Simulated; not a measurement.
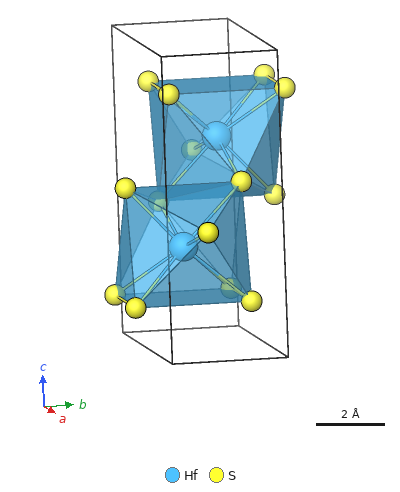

Fig. 1: The structure (polyhedral view of the cell of the calculation, seen slightly off an axis; polyhedra are completed across the faces of the cell). An atom can appear more than once, as a periodic image.

# HfS3: single-point calculation

System: HfS3 (8 atoms in the cell).
Method: DFT PBEsol, scalar-relativistic, plane waves, PAW, no spin polarisation.

The structure was made by swapping elements on the sites of another compound; it need not be a known phase. It belongs to a series of runs on one base structure; here: band edges sought over the zone.

## Input file
```yaml
crystal:
  lattice:
    - [5.0403812033, 0.0, 0.0077619881]
    - [0.0, 3.5679256329, 0.0]
    - [-1.1430595976, 0.0, 9.0078472604]
  atoms:
    - { symbol: Hf, position: [0.2841454124, 0.75, 0.6526211113] }
    - { symbol: Hf, position: [0.7158545876, 0.25, 0.3473788887] }
    - { symbol: S, position: [0.8849773007, 0.75, 0.1765155797] }
    - { symbol: S, position: [0.1150226993, 0.25, 0.8234844203] }
    - { symbol: S, position: [0.2380624209, 0.25, 0.4467007347] }
    - { symbol: S, position: [0.7619375791, 0.75, 0.5532992653] }
    - { symbol: S, position: [0.5300136319, 0.25, 0.8236562321] }
    - { symbol: S, position: [0.4699863681, 0.75, 0.1763437679] }
basis:
  ecutwfc: 420
kpoints:
  mp_grid: { grid: [6, 8, 4] }
  band_path: { path: [VBM, CBM], npoints: 2 }
hamiltonian:
  xc: pbesol
scf:
  occupations: { method: gaussian, width: 0.02 }
output:
  forces: true
  stress: true
  eigenvalues: true
checkpoint:
  read: start.run
  write: ck
  compress: false
  write_wavefunctions: false
  write_every: 100000
```

Run as:
```bash
dft run input.yaml --threads 2 --pin off --max-ram 5120MiB --backend cpu --events-out ev --progress --plain --runs-dir out
```

## Output
```
Engine: dft, aarch64-unknown-linux-gnu
Pseudopotentials: kind: paw
Pseudopotential: Hf, paw, valence charge 26, recommended cutoff 420 eV (normal), Hf.paw
Pseudopotential: S, paw, valence charge 6, recommended cutoff 420 eV (normal), S.paw
Functional definition: PBEsol
  exchange = pbesol_x
  correlation = pbesol_c
Crystal: 8 atoms, lattice volume = 162.026 Å³
Basis set: ecut = 420 eV, 3155 PW (Γ), exchange–correlation on 72×48×128 points (8 copies of the dense FFT grid, shifted against one another)
Bands: 53, of which v1, the nominal top of the filled ones, is band 44 counted from 1 (43 counted from 0)
Symmetry: 4 space group operations
Space group: P21/m (ITA 11), of the structure as read, at distance tolerance 5.5e-5 Å
k-points: 70 of 192
Non-local potential: Hf, projectors of the file, l = 0: 3, l = 1: 2, l = 2: 2, l = 3: 3
Non-local potential: S, projectors of the file, l = 0: 2, l = 1: 2, l = 2: 2
PAW form: soft (Blöchl's): semilocal exchange-correlation on the pseudo side does not see the compensation charge
PAW frozen core: Hf, regenerated for the run's functional, and the local potential with it (the file was generated under x = pbe(κ = 0.804, μ = 0.2195149727645171), c = pbe(β = 0.06672455060314922))
PAW frozen core: S, regenerated for the run's functional, and the local potential with it (the file was generated under x = pbe(κ = 0.804, μ = 0.2195149727645171), c = pbe(β = 0.06672455060314922))
PAW one-centre angular grid: Hf, 590 points (default); XC on 64 Gauss nodes
PAW one-centre angular grid: S, 110 points (default); XC on 64 Gauss nodes
Initial density: read from a saved state, or passed on in memory by an earlier SCF of this step, an earlier step, the calling program or the single point that the run made first
Stability of the state it starts from, as read at its close in the unpolarized treatment: not read negative (Ritz values of 1 − χ₀K, real part plus size of imaginary part, from 1.2 to 2.3, by its mixing steps under the symmetry group of the SCF that read it)
Initial wavefunctions: pseudopotential atomic-orbital guess
Functional: x = pbesol(κ = 0.804, μ = 0.12345679012345678), c = pbesol(β = 0.046)
iter 1 solved again at ethr=1.47e-7 eV; its pass at ethr=3.10e-3 eV (dr2=1.30e-4 eV) is discarded
SCF iter   1: F=—  HF=-36515.438935 eV  |F-HF|=—  |Δ(HF+E_count)|=         —  Δρ=6.15e-7  dr2=1.29e-9  ethr=1.47e-7  ⟨swp⟩=3.3  Hψ=24187  notcnv=0
eigensolver tolerance schedule: the retry pair's looser diagonalisation over-reported the residual by 100541.44 of it (diagonalisation noise at an unbounded share of the residual, at the tolerance the schedule requests for it); recorded, not acted on — ethr = c·dr2/N_el stays at c = 1.0e-1
preconditioner: auto → Resta (q_TF=auto, 2.464 Å⁻¹)  ε∞=5.7  [insulator: Δε(μ)=0.889 eV  Ē_g=11.450 eV  σ=0.020 eV  W_gap=1.00  n_scr=40 (ndim 8)  ℏωp=24.8 eV  f_vac=0.052  D(μ)=0.00/eV (n_scr^D=0)  ε∞_Penn≈5.7]
SCF iter   2: F=—  HF=-36515.438937 eV  |F-HF|=—  |Δ(HF+E_count)|=   2.01e-6  Δρ=3.79e-7  dr2=4.52e-10  ethr=1.46e-12  ⟨swp⟩=7.4  Hψ=16228  notcnv=0
SCF iter   3: F=-36515.438937 eV  HF=-36515.438937 eV  |F-HF|=9.46e-11  |Δ(HF+E_count)|=  8.00e-11  Δρ=2.38e-7  dr2=1.49e-10  ethr=1.00e-12  ⟨swp⟩=1.0  Hψ=7700  notcnv=0
SCF 1 converged in 3 iterations: F = -36515.438937 eV  dr2 = 1.49e-10
  greatest PAW one-centre occupation: 0.998 electrons in one spin orbital (limit 2), on the Hf atom at site 1 (counted from 0), in its partial waves of l = 3
NSCF: frozen V_eff on 80 k-points
NSCF: frozen V_eff on 80 k-points
NSCF: frozen V_eff on 80 k-points
NSCF: frozen V_eff on 80 k-points
NSCF: frozen V_eff on 65 k-points
NSCF: frozen V_eff on 27 k-points
NSCF: frozen V_eff on 20 k-points
NSCF: frozen V_eff on 12 k-points
NSCF: frozen V_eff on 12 k-points
NSCF: frozen V_eff on 20 k-points
NSCF: frozen V_eff on 5 k-points
NSCF: frozen V_eff on 13 k-points
NSCF: frozen V_eff on 13 k-points
NSCF: frozen V_eff on 5 k-points
NSCF: frozen V_eff on 3 k-points
SCF converged after 3 iterations
Free energy (F): -36515.438937 eV
Harris-Foulkes:  -36515.438937 eV  (|F-HF|=9.46e-11)
Internal energy: -36515.438937 eV  (E = F + TS)
E sigma→0 (E₀):  -36515.438937 eV
Fermi energy:    9.713921 eV
--- Per-component energies (eV) ---
  E_band       = -360.233123
  E_kinetic    = 1486.783610
  E_local      = -17885.159201  (includes V_loc(G=0)·N_el)
  E_nonlocal   = -2304.040957
  E_hartree    = 8292.110795
  E_xc         = -1172.936771
  E_vxc        = -1057.404425  (∫ρ·V_xc dr)
  E_paw        = -17117.180350  (= ΣΔE_a)
  E_vpaw       = 2815.366806  (= ΣTr[D̂ρ^β])
  E_aug_tail   = 0.000007  (compensation charges beyond the density's cutoff)
  E_ewald      = -7817.889948
  E_core_change = 2.873879  (= ΣΔE_core)
  E_smearing   = -0.000000  (= −TS)
  E_closure    = 0.000000  (closes the sum)
  Σ components = -36515.438937   (vs F -36515.438937, Δ=0.00e0)
--- Forces (eV/Å), atoms counted from 1 ---
  atom   1  Hf    -0.00017309     0.00000000    -0.00427368
  atom   2  Hf     0.00017309    -0.00000000     0.00427368
  atom   3  S      0.00188781     0.00000000    -0.00123496
  atom   4  S     -0.00188781    -0.00000000     0.00123496
  atom   5  S     -0.00005030     0.00000000    -0.00406085
  atom   6  S      0.00005030     0.00000000     0.00406085
  atom   7  S      0.00280377     0.00000000     0.00300987
  atom   8  S     -0.00280377    -0.00000000    -0.00300987
  max |Σ_I F_I| component: 0.00e0 eV/Å
--- Stress (GPa, compression-positive) ---
       -0.029054      -0.000000       0.001161
       -0.000000       0.013105       0.000000
        0.001161       0.000000       0.013281
  P = ⅓ Tr σ = -0.0009 GPa (-0.009 kbar)
--- Band table (eV; the first three rows and the last of 70) ---
  k-point 0: bands = ["-52.3447", "-52.3437", "-21.1463", "-21.1137", "-21.0228", "-21.0144", "-20.9540", "-20.9320", "-5.9952", "-5.6875", "-3.6108", "-2.5368", "-2.3415", "-2.3391", "-2.3306", "-2.3175", "-2.3075", "-2.3040", "-2.2970", "-2.2964", "-2.2924", "-2.2880", "-2.2834", "-2.2663", "-2.2645", "-1.9803", "-0.8617", "-0.8290", "3.1228", "3.4841", "4.1502", "4.4958", "4.6927", "5.7059", "5.8659", "6.6580", "7.1181", "8.1373", "8.5670", "8.6761", "8.7628", "8.9128", "9.1676", "9.1699", "10.2523", "10.9378", "13.0323", "13.0882", "13.3924", "13.6256", "13.8096", "13.8127", "13.9440"]
  k-point 1: bands = ["-52.3447", "-52.3437", "-21.1463", "-21.1137", "-21.0228", "-21.0144", "-20.9539", "-20.9320", "-5.9552", "-5.7382", "-3.5952", "-2.5372", "-2.3414", "-2.3391", "-2.3316", "-2.3144", "-2.3076", "-2.3039", "-2.2969", "-2.2965", "-2.2924", "-2.2880", "-2.2833", "-2.2663", "-2.2645", "-1.9804", "-0.8638", "-0.8270", "3.1622", "3.5008", "3.7592", "4.4978", "5.1401", "5.7191", "5.8436", "6.7116", "7.1421", "7.9241", "8.4570", "8.7698", "8.7913", "8.9047", "9.1413", "9.1431", "10.1937", "11.0007", "13.0456", "13.0758", "13.3890", "13.5989", "13.7246", "13.8594", "13.9278"]
  k-point 2: bands = ["-52.3447", "-52.3437", "-21.1463", "-21.1138", "-21.0228", "-21.0144", "-20.9539", "-20.9320", "-5.8599", "-5.8439", "-3.5799", "-2.5375", "-2.3414", "-2.3391", "-2.3323", "-2.3116", "-2.3077", "-2.3038", "-2.2968", "-2.2966", "-2.2924", "-2.2880", "-2.2832", "-2.2663", "-2.2645", "-1.9806", "-0.8657", "-0.8252", "3.2642", "3.4560", "3.5192", "4.4981", "5.4453", "5.7389", "5.8151", "6.8367", "7.1663", "7.6109", "8.4295", "8.7784", "8.8393", "8.8945", "9.1166", "9.1189", "10.1582", "11.0395", "13.0590", "13.0600", "13.4276", "13.5626", "13.6624", "13.8843", "13.9124"]
  k-point 69: bands = ["-52.3397", "-52.3397", "-21.2018", "-21.2018", "-21.0943", "-21.0943", "-20.9295", "-20.9295", "-5.1816", "-5.1816", "-2.6276", "-2.6276", "-2.3686", "-2.3686", "-2.3353", "-2.3353", "-2.3203", "-2.3203", "-2.2962", "-2.2962", "-2.2839", "-2.2839", "-2.2724", "-2.2724", "-2.1250", "-2.1250", "-1.5451", "-1.5451", "3.5528", "3.5528", "5.2020", "5.2020", "5.6759", "5.6759", "5.9857", "5.9857", "6.4300", "6.4300", "7.1229", "7.1229", "7.5944", "7.5944", "8.0553", "8.0553", "10.7070", "10.7070", "12.8313", "12.8313", "13.2333", "13.2333", "13.8032", "13.8032", "14.4690"]
```

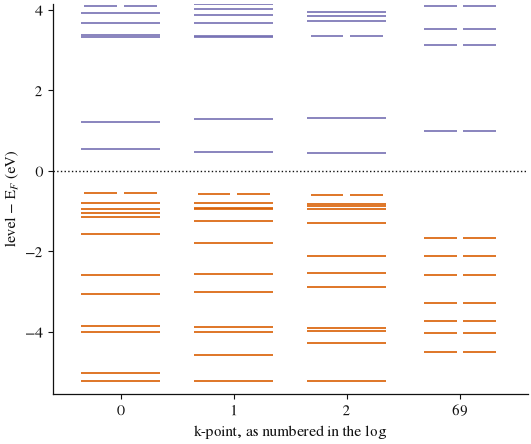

Fig. 2: Kohn–Sham levels near the Fermi level (dotted) at the few k-points that the log prints; levels within 0.02 eV of each other stand side by side. Among these points the highest filled and lowest empty levels are 0.99 eV apart; the gap on the full mesh, 0.89 eV, has an edge at a point that isn't printed.

## Key numbers

- outcome: converged
- space group (tolerance 0.01 Å): P2₁/m (11)
- electrons treated: 88
- free energy: −36515.4389 eV
- Fermi energy: 9.714 eV
- gap on the k-point mesh: 0.89 eV
- gap on the band path: 0.89 eV
- pressure: 0.00 GPa
- largest force (length of the vector): 0.004 eV/Å
- hardware: 2 threads of Arm Neoverse V2, 24 GiB of memory available, shared host
- wall time: 51 s (CPU time 1.7 min)
- peak memory: 0.68 GiB

Spin–orbit coupling is left out, which matters for Hf.
